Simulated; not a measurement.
## Cd2Hg: geometry relaxation (part 1 of 2)

System: Cd2Hg (I4/mmm, 3 atoms in the cell).
Method: DFT, PBE, PAW with the program's default frozen-core files, scalar-relativistic, no spin polarisation.

The structure derives from a Materials Project entry. It belongs to a series of runs on one base structure; here: cell and atoms relaxed, PAW files.

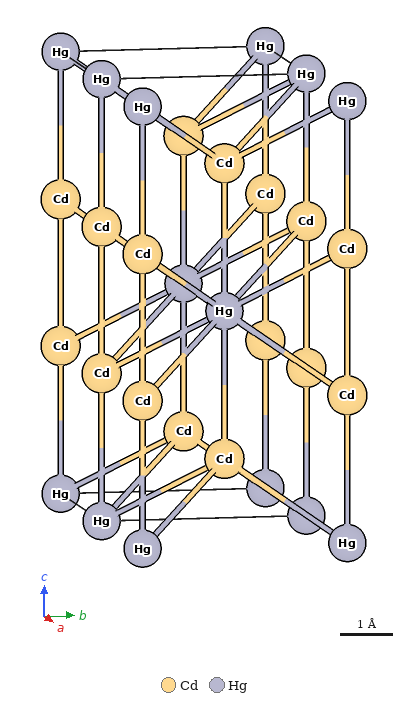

**Figure 1.** The input geometry (ball-and-stick view of the cell 2 times as large as that of the calculation, set on its symmetry axes, repeated 2 × 1 × 1, seen slightly off an axis).

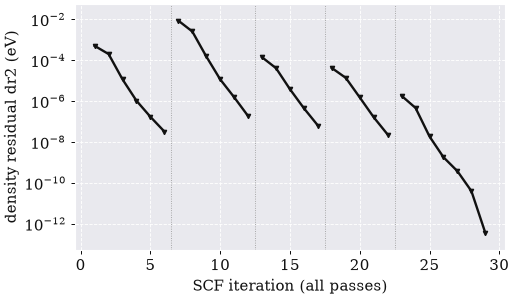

**Figure 2.** Convergence of the self-consistent field: density residual dr2 against the SCF iteration. The dotted lines part the SCF passes of the relaxation: geometry steps, rejected trials and re-solves on a re-selected basis. The 5 passes take 5 to 7 iterations each, 29 in all.

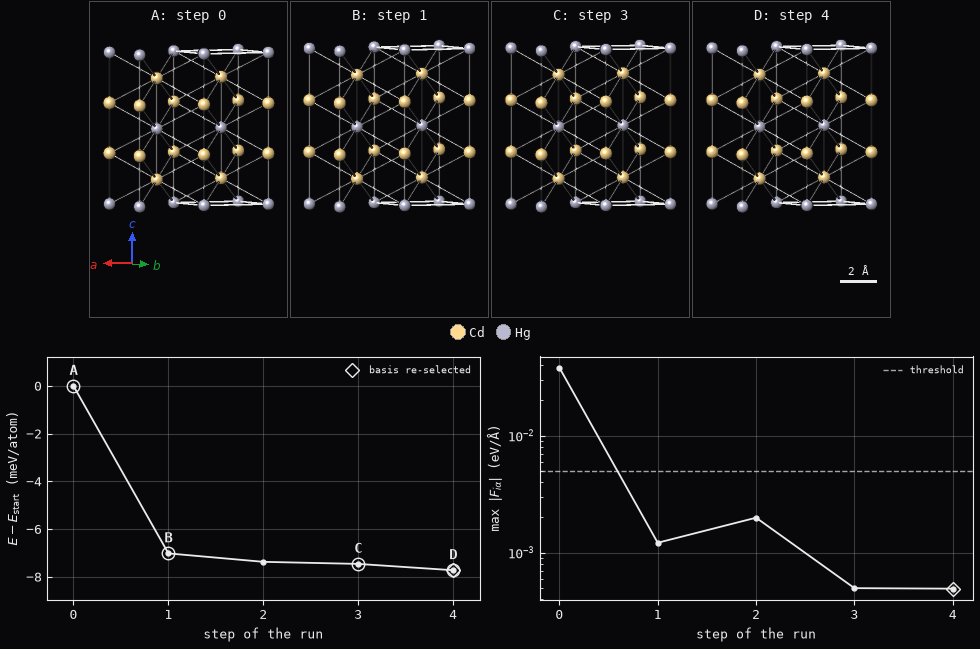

**Figure 3.** Frames of the relaxation (ball-and-stick view of the cell 2 times as large as that of the calculation, set on its symmetry axes, repeated 2 × 1 × 1, seen at an oblique angle) above the curves, on which the letters mark them (the first geometry is step 0 here and step 1 in the log).

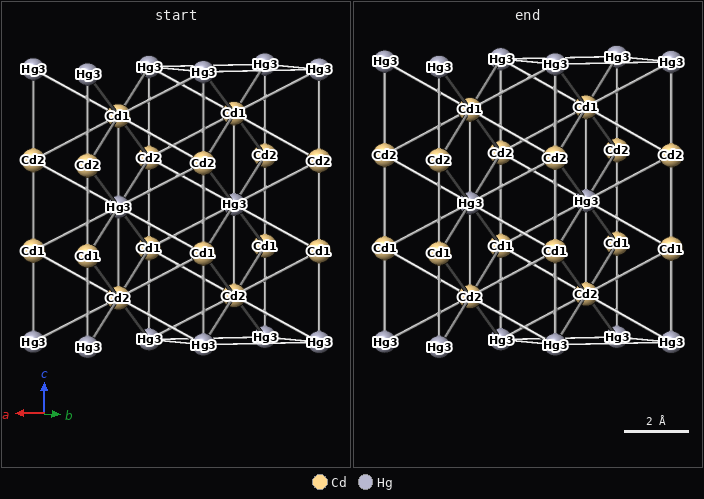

**Figure 4.** Before (left) and after (right) the relaxation, at one scale (ball-and-stick view of the cell 2 times as large as that of the calculation, set on its symmetry axes, repeated 2 × 1 × 1, seen at an oblique angle). The largest moves relative to the cell, 0.004 Å, are those of Cd1 and Cd2. Hg stays in place. Cell: a = b 4.018 → 4.029 Å (+0.3 %), c 8.582 → 8.824 Å (+2.8 %). Volume +3.4 %. Among the contacts that change: Cd1–Cd2 2.846 → 2.934 Å, Cd1–Hg3 2.868 → 2.945 Å. The space group stays I4/mmm (No. 139). After 3 geometry steps the energy has fallen by 7.5 meV per atom. Largest force component: 0.038 eV/Å at the start, 0.00049 eV/Å at the end. Pressure: 1.97 GPa at the start and 0.01 GPa at the end. A last SCF at the same geometry on a re-selected plane-wave basis shifts the energy by −0.3 meV per atom. (Atoms are counted from 1 in the order of the input.)

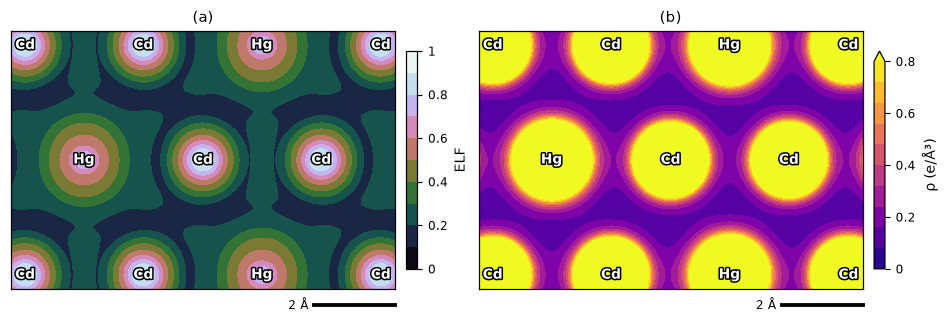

**Figure 5.** (a) ELF; (b) valence charge density (pseudo) on the (11̄0) plane of the conventional cell. Cd–Cd (2.93 Å): ρ at the midpoint is about 0.21 e/Å³; the ELF is about 0.25 at the midpoint (no shared electron pair). Cd–Hg (2.95 Å): ρ at the midpoint is about 0.24 e/Å³; the ELF is about 0.25 at the midpoint (no shared electron pair). Cd–Hg (3.20 Å): ρ is about 0.15 e/Å³ halfway; the ELF is about 0.20 at the midpoint; no shared electron pair. Cd–Cd (3.21 Å): ρ is about 0.13 e/Å³ halfway; the ELF is about 0.20 at the midpoint; no shared electron pair. Away from the nuclei the density in this plane falls to 0.12 e/Å³ at its lowest. The strong features right at Cd and Hg lie inside the PAW spheres (semicore, d or f shells) and say nothing about bonding. In a PAW calculation such maps are meaningful between the atoms, not at the nuclei.

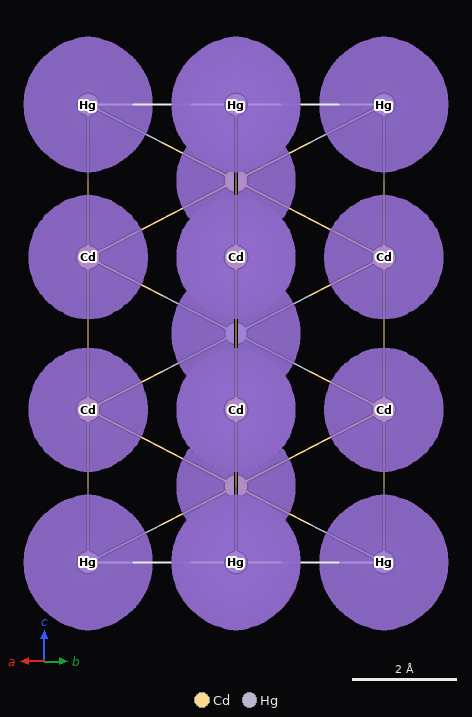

**Figure 6.** Isosurface of the valence electron density at 0.3 e/Å³ (purple), seen along [110]. Sticks mark near contacts. The outline is the cell set on symmetry axes. At this value the density breaks into separate islands; it holds about 90 % of the electrons treated as valence (semicore included). It is pinched off along the Cd–Cd (2.93 Å), Cd–Hg (2.95 Å), Cd–Hg (3.20 Å) and Cd–Cd (3.21 Å) contacts. On the grid the lowest density along these lines, outside the cores, is 0.21 e/Å³ (Cd–Cd, 2.93 Å), 0.23 e/Å³ (Cd–Hg, 2.95 Å), 0.15 e/Å³ (Cd–Hg, 3.20 Å) and 0.13 e/Å³ (Cd–Cd, 3.21 Å).

These pictures come from the run below.

## Input file
```yaml
crystal:
  lattice:
    - [-2.0090242229, 2.0090242229, 4.2908676825]
    - [2.0090242229, -2.0090242229, 4.2908676825]
    - [2.0090242229, 2.0090242229, -4.2908676825]
  atoms:
    - { symbol: Cd, position: [0.33421011, 0.33421011, 0.0] }
    - { symbol: Cd, position: [0.66578989, 0.66578989, 0.0] }
    - { symbol: Hg, position: [0.0, 0.0, 0.0] }
kpoints:
  mp_grid: { grid: [13, 13, 13] }
scf:
  occupations: { method: fermi_dirac, width: 0.05 }
hamiltonian:
  xc: pbe
  pseudopotentials: { kind: paw }
output:
  forces: true
  stress: true
  write_density: true
  write_potential: true
  elf: true
  volumetric_format: npy
relax:
  f_tol: 0.005
  max_steps: 50
  cell: {}
```

Launch command:
```bash
dft run input.yaml --threads 1 --pin off --max-ram 3072MiB --backend cpu --events-out ev --progress --plain --runs-dir out
```

## Output
```
Engine: dft, x86_64-unknown-linux-gnu
Pseudopotentials: kind: paw
Pseudopotential: Cd, paw, valence charge 20, recommended cutoff 420 eV (normal), Cd.paw
Pseudopotential: Hg, paw, valence charge 20, recommended cutoff 420 eV (normal), Hg.paw
Functional definition: PBE
  parameter kappa = 0.804
  parameter beta = 0.06672455060314922
  exchange = pbe_x(kappa = kappa, mu = beta*pi^2/3)
  correlation = pbe_c(beta = beta)
Crystal: 3 atoms, lattice volume = 69.275 Å³
Basis set: ecut = 420 eV, 1355 PW (Γ), exchange–correlation on 72×72×72 points (8 copies of the dense FFT grid, shifted against one another)
Bands: 36, of which v1, the nominal top of the filled ones, is band 30 counted from 1 (29 counted from 0)
Symmetry: 16 space group operations
Space group: I4/mmm (ITA 139), of the structure as read, at distance tolerance 4.1e-5 Å
k-points: 196 of 2197
Non-local potential: Cd, projectors of the file, l = 0: 3, l = 1: 2, l = 2: 2, l = 3: 1
Non-local potential: Hg, projectors of the file, l = 0: 3, l = 1: 2, l = 2: 2, l = 3: 1
PAW form: soft (Blöchl's): semilocal exchange-correlation on the pseudo side does not see the compensation charge
PAW one-centre angular grid: Cd, 590 points (default); XC on 64 Gauss nodes
PAW one-centre angular grid: Hg, 590 points (default); XC on 64 Gauss nodes
Initial density: superposition of atomic densities (neutral atoms: chi_scale 0, normalization atom), corrected by the library's trained network
Initial wavefunctions: pseudopotential atomic-orbital guess
Functional: x = pbe(κ = 0.804, μ = 0.2195149727645171), c = pbe(β = 0.06672455060314922)
SCF iter   1: F=—  HF=-30322.338095 eV  |F-HF|=—  |Δ(HF+E_count)|=         —  Δρ=8.50e-4  dr2=4.89e-4  ethr=1.77e-3  ⟨swp⟩=6.2  Hψ=25945  notcnv=0  defer=15
preconditioner: auto → Kerker (q_TF=auto, 2.664 Å⁻¹)  [metal: Δε(μ)=0.018 eV  Ē_g=12.297 eV  σ=0.050 eV  W_gap=0.09  n_scr=22 (ndim 8)  ℏωp=26.8 eV  f_vac=0.000  D(μ)=1.04/eV (n_scr^D=2)]
SCF iter   2: F=—  HF=-30322.339209 eV  |F-HF|=—  |Δ(HF+E_count)|=   1.11e-3  Δρ=4.94e-4  dr2=1.95e-4  ethr=8.15e-7  ⟨swp⟩=2.7  Hψ=14772  notcnv=0  defer=45
SCF iter   3: F=—  HF=-30322.339212 eV  |F-HF|=—  |Δ(HF+E_count)|=   2.38e-6  Δρ=1.01e-4  dr2=1.12e-5  ethr=3.25e-7  ⟨swp⟩=2.0  Hψ=10311  notcnv=0  defer=45
SCF iter   4: F=—  HF=-30322.339210 eV  |F-HF|=—  |Δ(HF+E_count)|=   1.89e-6  Δρ=3.74e-5  dr2=1.01e-6  ethr=1.87e-8  ⟨swp⟩=2.0  Hψ=9523  notcnv=0  defer=45
SCF iter   5: F=—  HF=-30322.339210 eV  |F-HF|=—  |Δ(HF+E_count)|=   1.36e-7  Δρ=1.31e-5  dr2=1.65e-7  ethr=1.68e-9  ⟨swp⟩=2.0  Hψ=10932  notcnv=0  defer=45
SCF iter   6: F=-30322.339210 eV  HF=-30322.339210 eV  |F-HF|=6.26e-9  |Δ(HF+E_count)|=   1.33e-8  Δρ=4.98e-6  dr2=3.15e-8  ethr=1.67e-10  ⟨swp⟩=7.0  Hψ=35898  notcnv=0
SCF 1 converged in 6 iterations: F = -30322.339210 eV  dr2 = 3.15e-8
  greatest PAW one-centre occupation: 1.000 electrons in one spin orbital (limit 2), on the Hg atom at site 2 (counted from 0), in its partial waves of l = 0
relax step   1: F+E_penalty+E_count = -30322.33920982 eV  Δ(F+E_penalty+E_count) = +0.000e0 eV  max|allowed force component| = 3.816e-2 eV/Å  Δτ_max = 0.0000 Å  P = +1.969 GPa  Ω = 69.275 Å³  (6 SCF iters, dr2 threshold 1.00e-7 eV, accepted)
Crystal: 3 atoms, lattice volume = 72.357 Å³
Basis set: ecut = 420 eV, 1395 PW (Γ), exchange–correlation on 72×72×72 points (8 copies of the dense FFT grid, shifted against one another)
Initial density: handed on by an earlier stage of this run
Initial wavefunctions: those handed on with the density
iter 1 solved again at ethr=1.34e-5 eV; its pass at ethr=3.10e-3 eV (dr2=8.01e-3 eV) is discarded
SCF iter   1: F=—  HF=-30322.362731 eV  |F-HF|=—  |Δ(HF+E_count)|=         —  Δρ=2.69e-3  dr2=8.36e-3  ethr=1.34e-5  ⟨swp⟩=1.4  Hψ=34371  notcnv=0
preconditioner: auto → Kerker (q_TF=auto, 2.644 Å⁻¹)  [metal: Δε(μ)=0.013 eV  Ē_g=12.051 eV  σ=0.050 eV  W_gap=0.06  n_scr=30 (ndim 8)  ℏωp=26.2 eV  f_vac=0.000  D(μ)=0.92/eV (n_scr^D=2)]
SCF iter   2: F=—  HF=-30322.360949 eV  |F-HF|=—  |Δ(HF+E_count)|=   1.78e-3  Δρ=1.36e-3  dr2=2.47e-3  ethr=1.34e-5  ⟨swp⟩=2.0  Hψ=7708  notcnv=0
SCF iter   3: F=—  HF=-30322.360275 eV  |F-HF|=—  |Δ(HF+E_count)|=   6.75e-4  Δρ=4.12e-4  dr2=1.49e-4  ethr=4.11e-6  ⟨swp⟩=2.0  Hψ=8566  notcnv=0
SCF iter   4: F=—  HF=-30322.360263 eV  |F-HF|=—  |Δ(HF+E_count)|=   1.12e-5  Δρ=1.14e-4  dr2=1.12e-5  ethr=2.49e-7  ⟨swp⟩=2.6  Hψ=11158  notcnv=0
SCF iter   5: F=—  HF=-30322.360261 eV  |F-HF|=—  |Δ(HF+E_count)|=   2.09e-6  Δρ=3.79e-5  dr2=1.50e-6  ethr=1.87e-8  ⟨swp⟩=2.0  Hψ=11184  notcnv=0
SCF iter   6: F=-30322.360261 eV  HF=-30322.360261 eV  |F-HF|=4.81e-8  |Δ(HF+E_count)|=   1.91e-7  Δρ=1.26e-5  dr2=1.80e-7  ethr=5.00e-10  ⟨swp⟩=8.0  Hψ=41284  notcnv=0
SCF 2 converged in 6 iterations: F = -30322.360261 eV  dr2 = 1.80e-7
relax step   2: F+E_penalty+E_count = -30322.36026106 eV  Δ(F+E_penalty+E_count) = -2.105e-2 eV  max|allowed force component| = 1.214e-3 eV/Å  Δτ_max = 0.0041 Å  P = -0.267 GPa  Ω = 72.357 Å³  energy of the carried Pulay correction = -1.103e-3 eV  (6 SCF iters, dr2 threshold 3.00e-7 eV, accepted)
Crystal: 3 atoms, lattice volume = 71.880 Å³
iter 1 solved again at ethr=2.69e-7 eV; its pass at ethr=3.10e-3 eV (dr2=1.62e-4 eV) is discarded
SCF iter   1: F=—  HF=-30322.361359 eV  |F-HF|=—  |Δ(HF+E_count)|=         —  Δρ=3.30e-4  dr2=1.35e-4  ethr=2.69e-7  ⟨swp⟩=2.0  Hψ=31429  notcnv=0
preconditioner: auto → Kerker (q_TF=auto, 2.647 Å⁻¹)  [metal: Δε(μ)=0.030 eV  Ē_g=12.054 eV  σ=0.050 eV  W_gap=0.15  n_scr=30 (ndim 8)  ℏωp=26.3 eV  f_vac=0.000  D(μ)=0.88/eV (n_scr^D=2)]
SCF iter   2: F=—  HF=-30322.361331 eV  |F-HF|=—  |Δ(HF+E_count)|=   2.78e-5  Δρ=1.66e-4  dr2=3.97e-5  ethr=2.26e-7  ⟨swp⟩=2.0  Hψ=7886  notcnv=0
SCF iter   3: F=—  HF=-30322.361321 eV  |F-HF|=—  |Δ(HF+E_count)|=   9.82e-6  Δρ=5.59e-5  dr2=3.70e-6  ethr=6.61e-8  ⟨swp⟩=2.0  Hψ=8522  notcnv=0
SCF iter   4: F=—  HF=-30322.361321 eV  |F-HF|=—  |Δ(HF+E_count)|=   4.24e-7  Δρ=2.71e-5  dr2=4.33e-7  ethr=6.16e-9  ⟨swp⟩=2.0  Hψ=10572  notcnv=0
SCF iter   5: F=-30322.361321 eV  HF=-30322.361321 eV  |F-HF|=4.81e-9  |Δ(HF+E_count)|=   8.43e-8  Δρ=7.22e-6  dr2=6.22e-8  ethr=5.00e-10  ⟨swp⟩=7.9  Hψ=39879  notcnv=0
SCF 3 converged in 5 iterations: F = -30322.361321 eV  dr2 = 6.22e-8
relax step   3: F+E_penalty+E_count = -30322.36132097 eV  Δ(F+E_penalty+E_count) = -1.060e-3 eV  max|allowed force component| = 1.988e-3 eV/Å  Δτ_max = 0.0004 Å  P = -0.075 GPa  Ω = 71.880 Å³  energy of the carried Pulay correction = -9.356e-4 eV  (5 SCF iters, dr2 threshold 3.00e-7 eV, accepted)
```

Time and hardware: the run behind this (3 atoms in its input) took 1.9 min of wall time on one thread of Intel Xeon Platinum 8259CL (Skylake/Cascade Lake), with a peak memory of 0.66 GiB. The host was shared, so the time is rough. The program was a development build.
